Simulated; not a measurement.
# AlFH2OZn: a few dozen steps of dynamics

What does AlFH2OZn do in its first 50 fs at constant energy, with the temperature set to 700 K?

Program: an electronic-structure code, Gaussian basis. Level of theory: BLYP/def2-SVP with D3(BJ) with three-body dispersion. These are calculated values, not measurements.

## 1. Structure used throughout

The structure was relaxed beforehand with PBE0-D4 in a triple-zeta def2 set.

SMILES `[OH][AlH][Zn][F]`, 6 atoms, charge 0, spin multiplicity 1.

Atoms are counted from 1 here; the program's logs count them from 0.

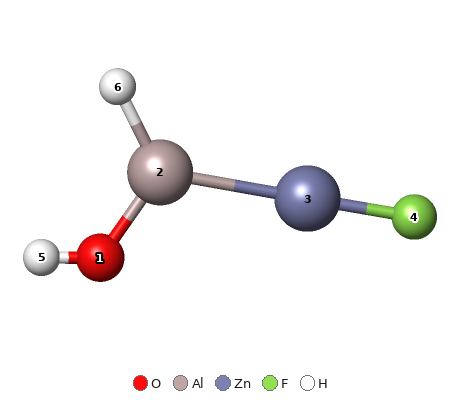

The geometry (oxygen red, aluminium light grey, zinc blue, fluorine green, hydrogen white); atoms are numbered from 1 in the order of the file.

## 2. Dynamics

File in.yaml:

```yaml
crystal:
  periodic: [false, false, false]
  atoms:
    - {symbol: O, position_ang: [-1.280619, 1.048497, -0.555844]}
    - {symbol: Al, position_ang: [0.160179, 0.597188, 0.220812]}
    - {symbol: Zn, position_ang: [0.671279, -1.786484, 0.034499]}
    - {symbol: F, position_ang: [1.048197, -3.511237, -0.096155]}
    - {symbol: H, position_ang: [-1.615924, 1.944288, -0.572372]}
    - {symbol: H, position_ang: [1.016889, 1.707747, 0.969050]}
basis:
  gaussian: {orbitals: def2-SVP}
magnetization: {spin_polarized: true, initial_magnetization: 0}
hamiltonian: {xc: {name: BLYP}, dispersion: d3bjatm}
md: {timestep: 1 fs, n_steps: 50, ensemble: nve, temperature: 700, initial_velocities: maxwell_boltzmann, seed: 319}
```

The run is started by

```
$ dft run in.yaml --threads 2 --pin off --events-out ev --progress --plain --max-ram 4352MiB
```

Standard output:

```text
Functional definition: BLYP
  name "BLYP"
  cite "Becke, Phys. Rev. A 38, 3098 (1988) doi:10.1103/PhysRevA.38.3098"
  cite "Lee, Yang & Parr, Phys. Rev. B 37, 785 (1988) doi:10.1103/PhysRevB.37.785"
  parameter beta = 0.0042
  parameter a = 0.04918
  parameter b = 0.132
  parameter c = 0.2533
  parameter d = 0.349
  exchange = b88_x(beta = beta)
  correlation = lyp_c(a = a, b = b, c = c, d = d)
958 factors; their error is unknown
mean field evaluation 1: about -59791.8739 eV, gradient 6.1e1 eV
mean field evaluation 2: about -59608.0744 eV, gradient 2.1e2 eV
mean field evaluation 4: about -59802.0105 eV, gradient 2.6e1 eV
mean field evaluation 8: about -59804.0861 eV, gradient 1.9e-1 eV
mean field evaluation 16: about -59804.0325 eV, gradient 6.6e-5 eV
mean field -59804.03246631 eV, -2197.7576565076 hartree, gradient 6.6e-5 eV, S^2 0.000000; 0 other end points of the search recorded, 0 dependent functions left out
the calculation of the forces begins
reference -59804.03281895 eV, -2197.7576694672 hartree; 31, 31 occupied and 56, 56 virtual orbitals, 958 factors
md step     0: t =     0.00 fs  T =   700.0 K  F+E_penalty+E_count = -59804.22715145 eV  E_kin = 0.361928 eV  conserved = -59803.86522345 eV  (29 SCF iters)
these checks for a lower state are left out or cut short: starts, cluster_reference, orbital_swaps, neighbouring_geometries, increment
958 factors; their error is unknown
mean field -59804.01934165 eV, -2197.7571741853 hartree, gradient 8.9e-6 eV, S^2 0.000000; 0 other end points of the search recorded, 0 dependent functions left out
the calculation of the forces begins
reference -59804.01969396 eV, -2197.7571871325 hartree; 31, 31 occupied and 56, 56 virtual orbitals, 958 factors
md step     1: t =     1.00 fs  T =   678.8 K  F+E_penalty+E_count = -59804.21402195 eV  E_kin = 0.350964 eV  conserved = -59803.86305753 eV  (29 SCF iters, 3 dispersion substeps)
these checks for a lower state are left out or cut short: starts, cluster_reference, orbital_swaps, neighbouring_geometries, increment
958 factors; their error is unknown
mean field -59804.02304481 eV, -2197.7573102739 hartree, gradient 8.7e-6 eV, S^2 0.000000; 0 other end points of the search recorded, 0 dependent functions left out
the calculation of the forces begins
reference -59804.02339755 eV, -2197.7573232371 hartree; 31, 31 occupied and 56, 56 virtual orbitals, 958 factors
md step     2: t =     2.00 fs  T =   683.9 K  F+E_penalty+E_count = -59804.21762180 eV  E_kin = 0.353606 eV  conserved = -59803.86401534 eV  (30 SCF iters, 3 dispersion substeps)
[... from here on, the SCF cycles and remarks between the steps are left out ...]
md step     3: t =     3.00 fs  T =   695.6 K  F+E_penalty+E_count = -59804.22571757 eV  E_kin = 0.359643 eV  conserved = -59803.86607437 eV  (28 SCF iters, 3 dispersion substeps)
md step     4: t =     4.00 fs  T =   666.7 K  F+E_penalty+E_count = -59804.21010986 eV  E_kin = 0.344697 eV  conserved = -59803.86541274 eV  (29 SCF iters, 3 dispersion substeps)
md step     5: t =     5.00 fs  T =   609.7 K  F+E_penalty+E_count = -59804.17894754 eV  E_kin = 0.315258 eV  conserved = -59803.86369004 eV  (28 SCF iters, 3 dispersion substeps)
md step     6: t =     6.00 fs  T =   569.1 K  F+E_penalty+E_count = -59804.15752515 eV  E_kin = 0.294236 eV  conserved = -59803.86328944 eV  (29 SCF iters, 3 dispersion substeps)
md step     7: t =     7.00 fs  T =   556.1 K  F+E_penalty+E_count = -59804.15209012 eV  E_kin = 0.287516 eV  conserved = -59803.86457399 eV  (29 SCF iters, 3 dispersion substeps)
md step     8: t =     8.00 fs  T =   537.4 K  F+E_penalty+E_count = -59804.14370392 eV  E_kin = 0.277876 eV  conserved = -59803.86582762 eV  (29 SCF iters, 3 dispersion substeps)
md step     9: t =     9.00 fs  T =   485.1 K  F+E_penalty+E_count = -59804.11545400 eV  E_kin = 0.250813 eV  conserved = -59803.86464078 eV  (30 SCF iters, 3 dispersion substeps)
md step    10: t =    10.00 fs  T =   429.6 K  F+E_penalty+E_count = -59804.08489510 eV  E_kin = 0.222136 eV  conserved = -59803.86275903 eV  (30 SCF iters, 3 dispersion substeps)
md step    11: t =    11.00 fs  T =   411.3 K  F+E_penalty+E_count = -59804.07681089 eV  E_kin = 0.212661 eV  conserved = -59803.86414970 eV  (31 SCF iters, 3 dispersion substeps)
md step    12: t =    12.00 fs  T =   400.3 K  F+E_penalty+E_count = -59804.07281297 eV  E_kin = 0.206950 eV  conserved = -59803.86586328 eV  (31 SCF iters, 3 dispersion substeps)
md step    13: t =    13.00 fs  T =   354.6 K  F+E_penalty+E_count = -59804.04830414 eV  E_kin = 0.183338 eV  conserved = -59803.86496604 eV  (30 SCF iters, 3 dispersion substeps)
md step    14: t =    14.00 fs  T =   292.3 K  F+E_penalty+E_count = -59804.01451649 eV  E_kin = 0.151133 eV  conserved = -59803.86338306 eV  (31 SCF iters, 3 dispersion substeps)
md step    15: t =    15.00 fs  T =   254.2 K  F+E_penalty+E_count = -59803.99458510 eV  E_kin = 0.131424 eV  conserved = -59803.86316091 eV  (31 SCF iters, 3 dispersion substeps)
md step    16: t =    16.00 fs  T =   246.4 K  F+E_penalty+E_count = -59803.99187601 eV  E_kin = 0.127424 eV  conserved = -59803.86445219 eV  (31 SCF iters, 3 dispersion substeps)
md step    17: t =    17.00 fs  T =   235.9 K  F+E_penalty+E_count = -59803.98746772 eV  E_kin = 0.121993 eV  conserved = -59803.86547463 eV  (32 SCF iters, 3 dispersion substeps)
md step    18: t =    18.00 fs  T =   201.3 K  F+E_penalty+E_count = -59803.96815784 eV  E_kin = 0.104085 eV  conserved = -59803.86407304 eV  (32 SCF iters, 3 dispersion substeps)
md step    19: t =    19.00 fs  T =   177.9 K  F+E_penalty+E_count = -59803.95447998 eV  E_kin = 0.091997 eV  conserved = -59803.86248288 eV  (31 SCF iters, 3 dispersion substeps)
md step    20: t =    20.00 fs  T =   199.3 K  F+E_penalty+E_count = -59803.96724754 eV  E_kin = 0.103043 eV  conserved = -59803.86420478 eV  (30 SCF iters, 3 dispersion substeps)
md step    21: t =    21.00 fs  T =   227.6 K  F+E_penalty+E_count = -59803.98347665 eV  E_kin = 0.117698 eV  conserved = -59803.86577874 eV  (31 SCF iters, 3 dispersion substeps)
md step    22: t =    22.00 fs  T =   223.3 K  F+E_penalty+E_count = -59803.98022006 eV  E_kin = 0.115473 eV  conserved = -59803.86474712 eV  (31 SCF iters, 3 dispersion substeps)
md step    23: t =    23.00 fs  T =   208.0 K  F+E_penalty+E_count = -59803.97082091 eV  E_kin = 0.107551 eV  conserved = -59803.86326968 eV  (30 SCF iters, 3 dispersion substeps)
md step    24: t =    24.00 fs  T =   219.9 K  F+E_penalty+E_count = -59803.97697769 eV  E_kin = 0.113685 eV  conserved = -59803.86329301 eV  (31 SCF iters, 3 dispersion substeps)
md step    25: t =    25.00 fs  T =   258.2 K  F+E_penalty+E_count = -59803.99831617 eV  E_kin = 0.133525 eV  conserved = -59803.86479116 eV  (30 SCF iters, 3 dispersion substeps)
md step    26: t =    26.00 fs  T =   284.8 K  F+E_penalty+E_count = -59804.01295127 eV  E_kin = 0.147229 eV  conserved = -59803.86572204 eV  (29 SCF iters, 3 dispersion substeps)
md step    27: t =    27.00 fs  T =   280.7 K  F+E_penalty+E_count = -59804.00916054 eV  E_kin = 0.145122 eV  conserved = -59803.86403866 eV  (30 SCF iters, 3 dispersion substeps)
md step    28: t =    28.00 fs  T =   286.7 K  F+E_penalty+E_count = -59804.01094340 eV  E_kin = 0.148251 eV  conserved = -59803.86269213 eV  (31 SCF iters, 3 dispersion substeps)
md step    29: t =    29.00 fs  T =   330.7 K  F+E_penalty+E_count = -59804.03571937 eV  E_kin = 0.170995 eV  conserved = -59803.86472391 eV  (31 SCF iters, 3 dispersion substeps)
md step    30: t =    30.00 fs  T =   368.5 K  F+E_penalty+E_count = -59804.05648600 eV  E_kin = 0.190526 eV  conserved = -59803.86595992 eV  (31 SCF iters, 3 dispersion substeps)
md step    31: t =    31.00 fs  T =   367.9 K  F+E_penalty+E_count = -59804.05481600 eV  E_kin = 0.190196 eV  conserved = -59803.86462016 eV  (31 SCF iters, 3 dispersion substeps)
md step    32: t =    32.00 fs  T =   358.8 K  F+E_penalty+E_count = -59804.04876110 eV  E_kin = 0.185513 eV  conserved = -59803.86324851 eV  (30 SCF iters, 3 dispersion substeps)
md step    33: t =    33.00 fs  T =   377.0 K  F+E_penalty+E_count = -59804.05855475 eV  E_kin = 0.194944 eV  conserved = -59803.86361034 eV  (30 SCF iters, 3 dispersion substeps)
md step    34: t =    34.00 fs  T =   412.7 K  F+E_penalty+E_count = -59804.07865420 eV  E_kin = 0.213390 eV  conserved = -59803.86526393 eV  (30 SCF iters, 3 dispersion substeps)
md step    35: t =    35.00 fs  T =   424.8 K  F+E_penalty+E_count = -59804.08528236 eV  E_kin = 0.219620 eV  conserved = -59803.86566212 eV  (29 SCF iters, 3 dispersion substeps)
md step    36: t =    36.00 fs  T =   408.6 K  F+E_penalty+E_count = -59804.07467087 eV  E_kin = 0.211264 eV  conserved = -59803.86340690 eV  (30 SCF iters, 3 dispersion substeps)
md step    37: t =    37.00 fs  T =   415.6 K  F+E_penalty+E_count = -59804.07778211 eV  E_kin = 0.214892 eV  conserved = -59803.86288975 eV  (29 SCF iters, 3 dispersion substeps)
md step    38: t =    38.00 fs  T =   456.0 K  F+E_penalty+E_count = -59804.10116753 eV  E_kin = 0.235775 eV  conserved = -59803.86539212 eV  (29 SCF iters, 3 dispersion substeps)
md step    39: t =    39.00 fs  T =   475.0 K  F+E_penalty+E_count = -59804.11144183 eV  E_kin = 0.245610 eV  conserved = -59803.86583218 eV  (29 SCF iters, 3 dispersion substeps)
md step    40: t =    40.00 fs  T =   458.1 K  F+E_penalty+E_count = -59804.10094823 eV  E_kin = 0.236855 eV  conserved = -59803.86409302 eV  (31 SCF iters, 3 dispersion substeps)
md step    41: t =    41.00 fs  T =   447.0 K  F+E_penalty+E_count = -59804.09426877 eV  E_kin = 0.231135 eV  conserved = -59803.86313402 eV  (29 SCF iters, 3 dispersion substeps)
md step    42: t =    42.00 fs  T =   467.5 K  F+E_penalty+E_count = -59804.10588625 eV  E_kin = 0.241730 eV  conserved = -59803.86415675 eV  (30 SCF iters, 3 dispersion substeps)
md step    43: t =    43.00 fs  T =   492.9 K  F+E_penalty+E_count = -59804.12069394 eV  E_kin = 0.254844 eV  conserved = -59803.86584964 eV  (31 SCF iters, 3 dispersion substeps)
md step    44: t =    44.00 fs  T =   483.6 K  F+E_penalty+E_count = -59804.11524293 eV  E_kin = 0.250017 eV  conserved = -59803.86522545 eV  (31 SCF iters, 3 dispersion substeps)
md step    45: t =    45.00 fs  T =   458.2 K  F+E_penalty+E_count = -59804.09974306 eV  E_kin = 0.236891 eV  conserved = -59803.86285190 eV  (30 SCF iters, 3 dispersion substeps)
md step    46: t =    46.00 fs  T =   467.2 K  F+E_penalty+E_count = -59804.10537843 eV  E_kin = 0.241541 eV  conserved = -59803.86383768 eV  (29 SCF iters, 3 dispersion substeps)
md step    47: t =    47.00 fs  T =   489.8 K  F+E_penalty+E_count = -59804.11929279 eV  E_kin = 0.253222 eV  conserved = -59803.86607100 eV  (29 SCF iters, 3 dispersion substeps)
md step    48: t =    48.00 fs  T =   474.4 K  F+E_penalty+E_count = -59804.11067580 eV  E_kin = 0.245296 eV  conserved = -59803.86537933 eV  (29 SCF iters, 3 dispersion substeps)
md step    49: t =    49.00 fs  T =   433.3 K  F+E_penalty+E_count = -59804.08767523 eV  E_kin = 0.224029 eV  conserved = -59803.86364599 eV  (30 SCF iters, 3 dispersion substeps)
these checks for a lower state are left out or cut short: starts, cluster_reference, orbital_swaps, neighbouring_geometries, increment
958 factors; their error is unknown
mean field -59803.87920127 eV, -2197.7520241214 hartree, gradient 2.1e-5 eV, S^2 0.000000; 0 other end points of the search recorded, 0 dependent functions left out
the calculation of the forces begins
reference -59803.87956191 eV, -2197.7520373748 hartree; 31, 31 occupied and 56, 56 virtual orbitals, 958 factors
958 factors; their error is unknown
mean field evaluation 416: about -59803.9315 eV, gradient 2.3e-1 eV
mean field -59803.87920127 eV, -2197.7520241214 hartree, gradient 2.0e-5 eV, S^2 0.000000; 1 other end points of the search recorded, 0 dependent functions left out
the calculation of the forces begins
reference -59803.87956191 eV, -2197.7520373747 hartree; 31, 31 occupied and 56, 56 virtual orbitals, 958 factors
md step    50: t =    50.00 fs  T =   410.1 K  F+E_penalty+E_count = -59804.07544645 eV  E_kin = 0.212025 eV  conserved = -59803.86342117 eV  (31 SCF iters, 3 dispersion substeps)
Total energy: -59804.07580709 eV, -2197.7592492520 hartree
Atom 0 at    -1.251667     0.898125    -0.555833 Å, force    -0.896129     0.919883    -0.014861 eV/Å
Atom 1 at     0.196210     0.585451     0.341111 Å, force    -0.152924     0.183940    -0.830614 eV/Å
Atom 2 at     0.678328    -1.746372    -0.063773 Å, force     0.059771    -0.057787     0.476708 eV/Å
Atom 3 at     0.957747    -3.491735     0.082878 Å, force     0.016567    -0.088795    -0.177909 eV/Å
Atom 4 at    -1.914834     1.629669    -0.729527 Å, force     1.131168    -0.929570     0.378720 eV/Å
Atom 5 at     1.139385     1.754010     0.905619 Å, force    -0.158453    -0.027672     0.167956 eV/Å
Dipole moment:    -0.261795     0.724438    -0.009931 e Å
```

It took 1.9 min on 2 threads of Arm Neoverse V1, shared host.

## 3. Frames and traces

One row in 4; energies are counted from the first frame:

```tsv
time (fs)	T (K)	potential (meV)	conserved (meV)	O1–Al2 (Å)
0.0	700	0.0	0.00	1.698
4.0	667	17.0	-0.19	1.720
8.0	537	83.4	-0.61	1.749
12.0	400	154.3	-0.64	1.774
16.0	246	235.3	0.77	1.787
20.0	199	259.9	1.02	1.784
24.0	220	250.2	1.93	1.762
28.0	287	216.2	2.53	1.735
32.0	359	178.4	1.97	1.704
36.0	409	152.5	1.82	1.687
40.0	458	126.2	1.13	1.680
44.0	484	111.9	0.00	1.696
48.0	474	116.5	-0.16	1.719
```

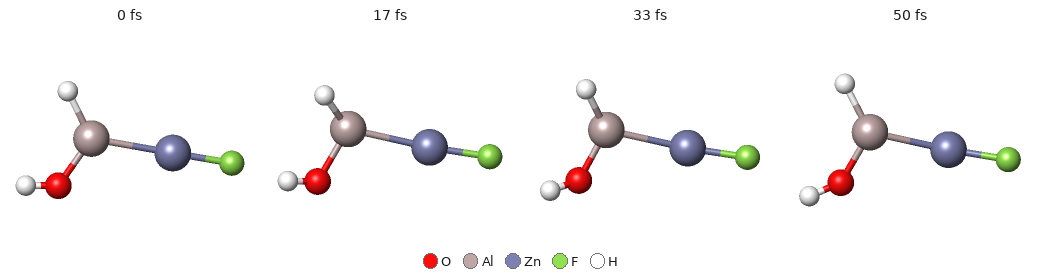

Four frames; sticks are those of the first frame.

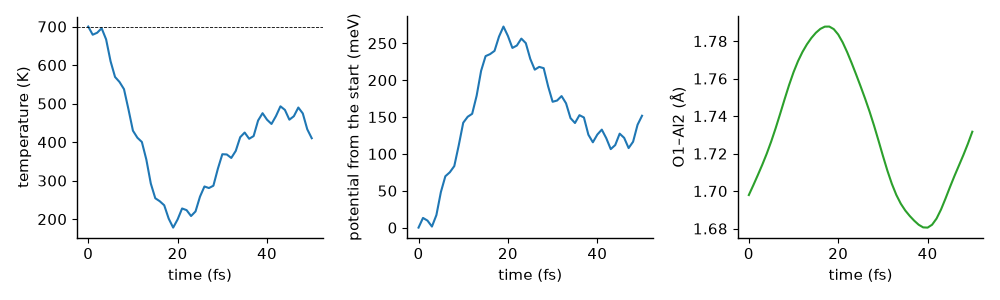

Temperature (the set value dashed), potential energy and the bond that swings most.

Positions (Å) and forces (eV/Å) at 50.0 fs:

```xyz
6

O    -1.252    0.898   -0.556   -0.896    0.920   -0.015
Al    0.196    0.585    0.341   -0.153    0.184   -0.831
Zn    0.678   -1.746   -0.064    0.060   -0.058    0.477
F     0.958   -3.492    0.083    0.017   -0.089   -0.178
H    -1.915    1.630   -0.730    1.131   -0.930    0.379
H     1.139    1.754    0.906   -0.158   -0.028    0.168
```

## 4. Results

| quantity | value |
| --- | --- |
| length | 50 steps of 1.0 fs |
| temperature, first and last frame | 700, 410 K |
| temperature, second half | mean 407 K, from 258 to 493 K |
| swing of the potential | 273 meV |
| largest change of the conserved energy | 2.74 meV |
| range of O1–Al2 | 1.680 to 1.788 Å |

What this shows: From 700 K at the start the temperature swings between 178 and 700 K: with 6 atoms it has no steady value yet; starting near a minimum, about half of the kinetic energy flows into the potential. The conserved energy moves by 2.74 meV, 1.0 % of the potential's swing, so the step is short enough for this stretch. O1–Al2 swings most, by 0.11 Å; no bond breaks. A run of 50 fs gives no averages.
